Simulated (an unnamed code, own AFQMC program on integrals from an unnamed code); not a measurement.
# ZrB (octet): AFQMC on the coupled-cluster ladder, def2-TZVP, part 2 of 2

unnamed code, Gaussian basis, and an in-house AFQMC program on its integrals; all values are calculated; def2-TZVP, frozen cores. The steps go on from the part before.

### 7 CCSDT(Q) on UHF

File in.yaml:

```yaml
crystal:
  periodic: [false, false, false]
  atoms:
    - {symbol: Zr, position_ang: [0.000000, 0.000000, 0.000000]}
    - {symbol: B, position_ang: [0.000000, 0.000000, 2.147200]}
basis:
  gaussian: {orbitals: def2-TZVP}
magnetization: {spin_polarized: true, initial_magnetization: 7}
correlation: {method: ccsdt_q, electrons: outside_noble_gas}
```

On the command line:

```
$ dft run in.yaml --threads 1 --pin off --events-out ev --progress --plain --max-ram 16896MiB --backend cuda --devices 0, --max-vram 18GiB
```

Log:

```text
Functional definition: HF
  name "HF"
  cite "Fock, Z. Phys. 61, 126 (1930) doi:10.1007/BF01340294"
  parent pbe
  exchange = exact_x
  correlation = 0
981 factors; integrals over basis functions are off by at most 2.5e-7 eV
mean field evaluation 1: about -1929.2984 eV, gradient 1.0e1 eV
mean field evaluation 2: about -1929.3137 eV, gradient 1.0e1 eV
mean field evaluation 4: about -1930.4664 eV, gradient 1.7e0 eV
mean field evaluation 8: about -1930.5257 eV, gradient 3.2e-3 eV
mean field evaluation 16: about -1930.5613 eV, gradient 4.5e-1 eV
mean field evaluation 32: about -1929.6646 eV, gradient 5.2e0 eV
mean field evaluation 64: about -1930.5257 eV, gradient 1.9e-3 eV
mean field evaluation 96: about -1929.8881 eV, gradient 4.5e0 eV
mean field evaluation 128: about -1930.4664 eV, gradient 4.8e-1 eV
mean field evaluation 160: about -1930.5818 eV, gradient 7.4e-1 eV
mean field evaluation 192: about -1930.6232 eV, gradient 2.3e-1 eV
mean field evaluation 224: about -1930.4881 eV, gradient 4.2e-1 eV
mean field evaluation 256: about -1930.4073 eV, gradient 3.7e-1 eV
mean field evaluation 288: about -1930.4443 eV, gradient 1.2e-2 eV
mean field evaluation 320: about -1929.5984 eV, gradient 2.7e0 eV
mean field evaluation 352: about -1930.4442 eV, gradient 2.9e-2 eV
mean field evaluation 384: about -1930.3860 eV, gradient 6.5e-1 eV
mean field evaluation 416: about -1928.8762 eV, gradient 2.8e-3 eV
mean field evaluation 448: about -1928.8324 eV, gradient 1.1e0 eV
mean field evaluation 480: about -1928.9344 eV, gradient 3.3e-2 eV
mean field evaluation 512: about -1928.7575 eV, gradient 5.2e-1 eV
mean field evaluation 544: about -1928.2484 eV, gradient 2.1e-4 eV
mean field evaluation 576: about -1928.8135 eV, gradient 3.4e0 eV
mean field evaluation 608: about -1928.2657 eV, gradient 1.5e0 eV
mean field evaluation 640: about -1926.9886 eV, gradient 2.8e-1 eV
mean field evaluation 672: about -1930.4444 eV, gradient 7.9e-3 eV
mean field evaluation 704: about -1930.3880 eV, gradient 7.0e-4 eV
mean field evaluation 736: about -1929.4103 eV, gradient 2.4e-2 eV
mean field evaluation 768: about -1928.7817 eV, gradient 1.3e0 eV
mean field evaluation 800: about -1928.9313 eV, gradient 1.5e-1 eV
mean field evaluation 832: about -1928.2766 eV, gradient 7.2e0 eV
mean field evaluation 864: about -1928.0880 eV, gradient 9.3e-3 eV
mean field evaluation 896: about -1928.0815 eV, gradient 2.1e-2 eV
mean field evaluation 928: about -1928.6900 eV, gradient 2.2e-1 eV
mean field evaluation 960: about -1928.4960 eV, gradient 3.0e0 eV
mean field evaluation 992: about -1927.3786 eV, gradient 9.1e-3 eV
mean field evaluation 1024: about -1929.3658 eV, gradient 6.5e-1 eV
mean field evaluation 1056: about -1928.6563 eV, gradient 1.3e-1 eV
mean field evaluation 1088: about -1930.3872 eV, gradient 8.7e-2 eV
mean field evaluation 1120: about -1928.6913 eV, gradient 2.0e-3 eV
mean field evaluation 1152: about -1928.2486 eV, gradient 2.7e-1 eV
mean field evaluation 1184: about -1927.3787 eV, gradient 5.1e-3 eV
mean field evaluation 1216: about -1928.9344 eV, gradient 1.4e-2 eV
mean field evaluation 1248: about -1928.9344 eV, gradient 1.0e-2 eV
mean field evaluation 1280: about -1926.8375 eV, gradient 2.1e0 eV
mean field evaluation 1312: about -1930.2134 eV, gradient 1.0e0 eV
mean field evaluation 1344: about -1930.3880 eV, gradient 1.1e-3 eV
mean field evaluation 1376: about -1928.2484 eV, gradient 1.9e-4 eV
mean field -1930.62692140 eV, -70.9492307355 hartree, gradient 2.2e-6 eV, S^2 15.754318; 34 other end points of the search recorded, 0 dependent functions left out
determinant -1930.62692140 eV, -70.9492307355 hartree, with singles and doubles -1932.47396978 eV, -71.0171085114 hartree
determinant -1930.52566526 eV, -70.9455096410 hartree, with singles and doubles -1932.50324375 eV, -71.0181843099 hartree
determinant -1930.44440710 eV, -70.9425234588 hartree, with singles and doubles -1932.21497157 eV, -71.0075905028 hartree
determinant -1930.38802383 eV, -70.9404514118 hartree, with singles and doubles -1932.20739007 eV, -71.0073118879 hartree
determinant -1930.24514273 eV, -70.9352006282 hartree, with singles and doubles -1931.89730830 eV, -70.9959165929 hartree
determinant -1929.41033814 eV, -70.9045221253 hartree, with singles and doubles -1931.26204050 eV, -70.9725709321 hartree
determinant -1928.93440885 eV, -70.8870320464 hartree, with singles and doubles -1930.80590219 eV, -70.9558081583 hartree
determinant -1928.87621607 eV, -70.8848935014 hartree, with singles and doubles -1930.66301536 eV, -70.9505571640 hartree
determinant -1928.69134966 eV, -70.8780997860 hartree, with singles and doubles -1930.47026412 eV, -70.9434736867 hartree
determinant -1928.65618207 eV, -70.8768074009 hartree, with singles and doubles -1930.38948742 eV, -70.9405051978 hartree
determinant -1928.24840752 eV, -70.8618219625 hartree, with singles and doubles -1930.02285852 eV, -70.9270318340 hartree
determinant -1928.08797102 eV, -70.8559260299 hartree, with singles and doubles -1930.03456864 eV, -70.9274621730 hartree
determinant -1928.08148340 eV, -70.8556876145 hartree, with singles and doubles -1930.03375351 eV, -70.9274322177 hartree
determinant -1927.37866809 eV, -70.8298596281 hartree, with singles and doubles -1929.09955407 eV, -70.8931010216 hartree
determinant -1930.62692140 eV, -70.9492307355 hartree, with singles and doubles -1932.49692834 eV, -71.0179522229 hartree
determinant -1930.52566526 eV, -70.9455096410 hartree, with singles and doubles -1932.51473236 eV, -71.0186065089 hartree
determinant -1930.44440710 eV, -70.9425234588 hartree, with singles and doubles -1932.23354676 eV, -71.0082731286 hartree
determinant -1930.38802383 eV, -70.9404514118 hartree, with singles and doubles -1932.22660368 eV, -71.0080179748 hartree
5 core orbitals not correlated: weight in the atoms' cores, before any rotation towards them, 0.993 or more for the frozen orbitals, at most 0.005 for the correlated occupied ones
reference -1930.52566526 eV, -70.9455096410 hartree; 7, 0 occupied and 59, 66 virtual orbitals, 981 factors
second order -1.54267560 eV of doubles, -0.00000000 eV of singles
cycle   1  -1.82172381 eV  change   -2.8e-1 eV  update   6.4e-2
cycle   2  -1.98659977 eV  change   -1.6e-1 eV  update   3.3e-2
cycle   3  -2.05177248 eV  change   -6.5e-2 eV  update   2.1e-2
cycle   4  -2.06013419 eV  change   -8.4e-3 eV  update   1.2e-2
cycle   5  -2.06538817 eV  change   -5.3e-3 eV  update   8.4e-3
cycle   6  -2.07511990 eV  change   -9.7e-3 eV  update   6.5e-3
cycle   7  -2.08278720 eV  change   -7.7e-3 eV  update   3.9e-3
cycle   8  -2.08584950 eV  change   -3.1e-3 eV  update   2.0e-3
cycle   9  -2.08554285 eV  change    3.1e-4 eV  update   9.9e-4
cycle  10  -2.08565100 eV  change   -1.1e-4 eV  update   4.6e-4
cycle  11  -2.08612698 eV  change   -4.8e-4 eV  update   2.3e-4
cycle  12  -2.08612263 eV  change    4.4e-6 eV  update   9.3e-5
cycle  13  -2.08607268 eV  change    5.0e-5 eV  update   5.0e-5
cycle  14  -2.08603351 eV  change    3.9e-5 eV  update   2.5e-5
cycle  15  -2.08602737 eV  change    6.1e-6 eV  update   1.2e-5
cycle  16  -2.08603601 eV  change   -8.6e-6 eV  update   6.9e-6
cycle  17  -2.08604165 eV  change   -5.6e-6 eV  update   3.9e-6
cycle  18  -2.08604135 eV  change    3.0e-7 eV  update   2.4e-6
cycle  19  -2.08603909 eV  change    2.3e-6 eV  update   1.7e-6
cycle  20  -2.08603754 eV  change    1.5e-6 eV  update   1.1e-6
cycle  21  -2.08603683 eV  change    7.1e-7 eV  update   6.7e-7
cycle  22  -2.08603660 eV  change    2.3e-7 eV  update   4.3e-7
cycle  23  -2.08603601 eV  change    5.9e-7 eV  update   3.0e-7
perturbative correction -0.00252683 eV, -0.0000928594 hartree
Total energy: -1932.61422810 eV, -71.0222629097 hartree
```

It took 35 s on 1 × NVIDIA H100 80GB HBM3 with 1 thread of AMD EPYC 7R13 (Zen 3), shared host; peak host memory 1.6 GiB.

From the report: ⟨S²⟩ of the determinant 15.754 (pure octet: 15.75); correlation -2.0886 eV; T1 0.026; largest double amplitude 0.10.

### 8 wB97M-V (unrestricted)

in.yaml, as its differences from that of step 7:

```diff
@@ -8,2 +8,3 @@
 magnetization: {spin_polarized: true, initial_magnetization: 7}
-correlation: {method: ccsdt_q, electrons: outside_noble_gas}
+hamiltonian: {xc: {name: wB97M-V}}
+output: {orbitals: {seedname: orbitals}}
```

On the command line:

```
$ dft run in.yaml --threads 1 --pin off --events-out ev --progress --plain --max-ram 5632MiB --backend cpu
```

Log:

```text
Functional definition: wB97M-V
  name "wB97M-V"
  cite "Mardirossian & Head-Gordon, J. Chem. Phys. 144, 214110 (2016) doi:10.1063/1.4952647"
  cite "Becke, J. Chem. Phys. 107, 8554 (1997) doi:10.1063/1.475007"
  cite "Vydrov & Van Voorhis, J. Chem. Phys. 133, 244103 (2010) doi:10.1063/1.3521275"
  # Of w^i u^j: cxij and so on, Table III.
  parameter omega = 0.3/bohr
  parameter cx = 0.15
  parameter cx01 = 1.007
  parameter cx10 = 0.259
  parameter css00 = 0.443
  parameter css04 = -1.437
  parameter css10 = -4.535
  parameter css20 = -3.390
  parameter css43 = 4.278
  parameter cos00 = 1.000
  parameter cos10 = 1.358
  parameter cos20 = 2.924
  parameter cos21 = -8.812
  parameter cos60 = -1.390
  parameter cos61 = 9.142
  parameter b = 6.0
  parameter c = 0.01
  gx(w, u) = 1 - cx + cx01*u + cx10*w
  gss(w, u) = css00 + css04*u^4 + css10*w + css20*w^2 + css43*w^4*u^3
  gos(w, u) = cos00 + cos10*w + (cos20 + cos21*u)*w^2 + (cos60 + cos61*u)*w^6
  exchange = spin_sum(e_x_unif_sr(omega)*gx(b97_w, b97_u_x)) + cx*exact_x_sr(omega) + exact_x_lr(omega)
  correlation = spin_sum(e_c_pw_mod_same_spin*gss(b97_w, b97_u_same))
      + integral(e_c_pw_mod_opposite_spin*gos(b97_w_opposite, b97_u_opposite)) + vv10(b, c)
521 factors; their error is unknown
142 factors; integrals over basis functions are off by at most 6.2e-5 eV
mean field evaluation 1: about -1941.0006 eV, gradient 1.4e1 eV
mean field evaluation 2: about -1941.8412 eV, gradient 1.2e1 eV
mean field evaluation 4: about -1942.6061 eV, gradient 6.8e-1 eV
mean field evaluation 8: about -1942.6305 eV, gradient 4.1e-2 eV
mean field evaluation 16: about -1942.6307 eV, gradient 1.7e-4 eV
mean field evaluation 32: about -1942.6338 eV, gradient 1.9e-6 eV
mean field -1942.63379873 eV, -71.3904753388 hartree, gradient 1.9e-6 eV, S^2 15.751394; 8 other end points of the search recorded, 0 dependent functions left out
reference -1942.63383452 eV, -71.3904766542 hartree; 12, 5 occupied and 59, 66 virtual orbitals, 521 factors
Total energy: -1942.63383452 eV, -71.3904766542 hartree
```

It took 22 s on 1 thread of AMD EPYC 7R13 (Zen 3), shared host; peak memory 1.6 GiB.

From the report: ⟨S²⟩ of the determinant 15.751 (pure octet: 15.75).

### 9 B2PLYP (unrestricted)

in.yaml, as its differences from that of step 8:

```diff
@@ -8,3 +8,3 @@
 magnetization: {spin_polarized: true, initial_magnetization: 7}
-hamiltonian: {xc: {name: wB97M-V}}
-output: {orbitals: {seedname: orbitals}}
+hamiltonian: {xc: {name: B2PLYP}}
+correlation: {electrons: outside_noble_gas}
```

Launched as before.

Log:

```text
Functional definition: B2PLYP
  name "B2PLYP"
  cite "Grimme, J. Chem. Phys. 124, 034108 (2006) doi:10.1063/1.2148954"
  cite "Becke, Phys. Rev. A 38, 3098 (1988) doi:10.1103/PhysRevA.38.3098"
  cite "Lee, Yang & Parr, Phys. Rev. B 37, 785 (1988) doi:10.1103/PhysRevB.37.785"
  parameter a = 0.53
  parameter c = 0.27
  exchange = (1 - a)*b88_x + a*exact_x
  correlation = (1 - c)*lyp_c + c*(mp2_os + mp2_ss)
562 factors; integrals over basis functions are off by at most 9.3e-4 eV
mean field evaluation 1: about -1938.3038 eV, gradient 1.3e1 eV
mean field evaluation 2: about -1938.4098 eV, gradient 1.3e1 eV
mean field evaluation 4: about -1939.5087 eV, gradient 1.1e0 eV
mean field evaluation 8: about -1939.5269 eV, gradient 3.4e-2 eV
mean field evaluation 16: about -1939.5270 eV, gradient 1.2e-4 eV
mean field evaluation 32: about -1939.5404 eV, gradient 3.8e-1 eV
mean field evaluation 64: about -1939.5083 eV, gradient 2.5e0 eV
mean field -1939.54907378 eV, -71.2771137878 hartree, gradient 2.3e-6 eV, S^2 15.751582; 9 other end points of the search recorded, 0 dependent functions left out
5 core orbitals not correlated: weight in the atoms' cores, before any rotation towards them, 0.995 or more for the frozen orbitals, at most 0.003 for the correlated occupied ones
reference -1939.54921186 eV, -71.2771188620 hartree; 7, 0 occupied and 59, 66 virtual orbitals, 562 factors
second order -2.06638481 eV of doubles, -0.00000000 eV of singles
Total energy: -1940.10713575 eV, -71.2976221871 hartree
```

Run time: 12 s. Hardware: 1 thread of AMD EPYC 7R13 (Zen 3), shared host; peak memory 1.6 GiB.

From the report: ⟨S²⟩ of the determinant 15.752 (pure octet: 15.75).

### 10 Phaseless AFQMC, CISD trial on UHF

It reads the integrals that the CCSD(T) run on this determinant wrote.

On the command line:

```
$ afqmc ham --method phaseless --trial cisd --walkers 4000 --populations 20 --least-time 60 --time-step 0.005 --steps-per-block 50 --equilibration-blocks 40 --max-blocks 4000 --target-error 0.00016 --factor-cut 1e-05 --start spin_pure --seed 2759 --release-times 0.24,0.5,1,1.5 --release-step 0.02 --release-every 3 --taylor-order 6
```

Log:

```text
orbitals 66  electrons 7 0  factors 499 of 562
reference energy -70.94550921 Eh
CCSD correlation -0.07309722 Eh in 14 cycles, weight of the determinant in the CISD state 0.9185
energy of the start -71.018606 Eh
 block  time / (1/Eh)  mean weight  energy / Eh
     1     0.250  1.0000  -71.018460
     2     0.500  1.0000  -71.018773
     3     0.750  1.0001  -71.019188
     4     1.000  0.9999  -71.019524
     5     1.250  1.0000  -71.019889
     6     1.500  1.0000  -71.020210
     7     1.750  0.9999  -71.020372
     8     2.000  0.9999  -71.020487
     9     2.250  0.9999  -71.020698
    10     2.500  1.0001  -71.020853
    11     2.750  1.0001  -71.020817
    13     3.250  0.9999  -71.021244
    15     3.750  1.0001  -71.021049
    17     4.250  1.0000  -71.021307
    19     4.750  0.9998  -71.021454
    21     5.250  0.9999  -71.021312
    23     5.750  1.0000  -71.021315
    25     6.250  1.0001  -71.021679
    27     6.750  0.9998  -71.021499
    29     7.250  1.0000  -71.021574
    31     7.750  1.0001  -71.021414
    33     8.250  1.0001  -71.021611
    35     8.750  0.9999  -71.021387
    37     9.250  1.0000  -71.021519
    39     9.750  1.0002  -71.021168
    41    10.250  1.0000  -71.021205
    43    10.750  1.0001  -71.021277
    45    11.250  0.9999  -71.021327
    47    11.750  0.9999  -71.020634
    49    12.250  0.9999  -71.020800
    51    12.750  0.9999  -71.025504
    53    13.250  0.9998  -71.021403
    55    13.750  1.0001  -71.021235
    57    14.250  0.9999  -71.020739
    59    14.750  1.0001  -71.021268
    61    15.250  0.9997  -71.021445
    63    15.750  0.9997  -71.021351
    65    16.250  1.0000  -71.020854
    67    16.750  1.0000  -71.020854
    69    17.250  1.0000  -71.020518
    71    17.750  0.9997  -71.020839
    73    18.250  1.0003  -71.020908
    75    18.750  1.0000  -71.020991
    77    19.250  0.9997  -71.020972
    79    19.750  0.9998  -71.021904
    81    20.250  1.0000  -71.020471
    83    20.750  1.0001  -71.020803
    85    21.250  1.0000  -71.021040
    87    21.750  0.9999  -71.021691
    89    22.250  1.0001  -71.021211
error from the spread of 20 populations
released: time / (1/Eh)  energy / Eh  error  mean overlap
  0.24  -71.021375  0.000242  0.9987
  0.50  -71.021525  0.000239  0.9973
  1.00  -71.021601  0.000089  0.9942
  1.50  -71.021790  0.000107  0.9944
energy -71.021129 +/- 0.000143 Eh
```

Energy -1932.5834 ± 0.0039 eV. Caveats: constraint bias not in the error.

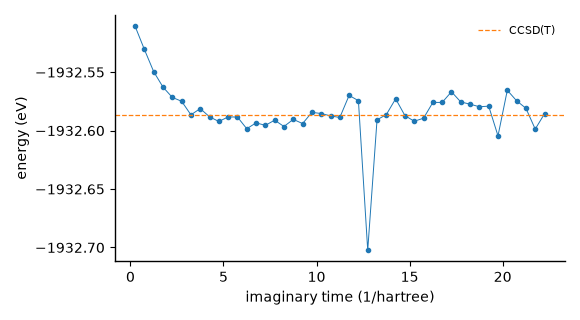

Block energies along the walk.

### 11 All levels side by side

On the UHF determinant, counted from CCSDT(Q) (a yardstick, not exact):

| level | energy (eV) | from CCSDT(Q) (kJ/mol) | statistical error (kJ/mol) |
| --- | --- | --- | --- |
| HF | -1930.5257 | +201.5 |  |
| MP2 | -1932.0683 | +52.7 |  |
| CCSD | -1932.5147 | +9.6 |  |
| CCSD(T) | -1932.5864 | +2.7 |  |
| CCSDT(Q) | -1932.6142 | 0.0 |  |
| Phaseless AFQMC, CISD trial, step 0.005, 4000 walkers | -1932.5834 | +3.0 | 0.4 |

The functionals' totals stand on their own zeros and serve differences with other points: PBE -1944.997 eV; r2SCAN -1946.555 eV; PBE0 -1944.614 eV; B3LYP -1945.791 eV; wB97M-V -1942.634 eV; B2PLYP -1940.107 eV.

### 12 Outcome

This closing draws on all 2 parts.

```
                                        quantity              value
                    CCSD(T) on UHF from CCSDT(Q)        +2.7 kJ/mol
Phaseless AFQMC, CISD trial on UHF from CCSDT(Q)  +3.0 ± 0.4 kJ/mol
```

**Reading.** On UHF the phaseless walk with the CISD trial lies +3.0 kJ/mol from CCSDT(Q), 8 times its error bar. Error bars are statistical and leave out the constraint, the time step and what remains of the start. Zr carries a core potential, and spin-orbit coupling is left out.
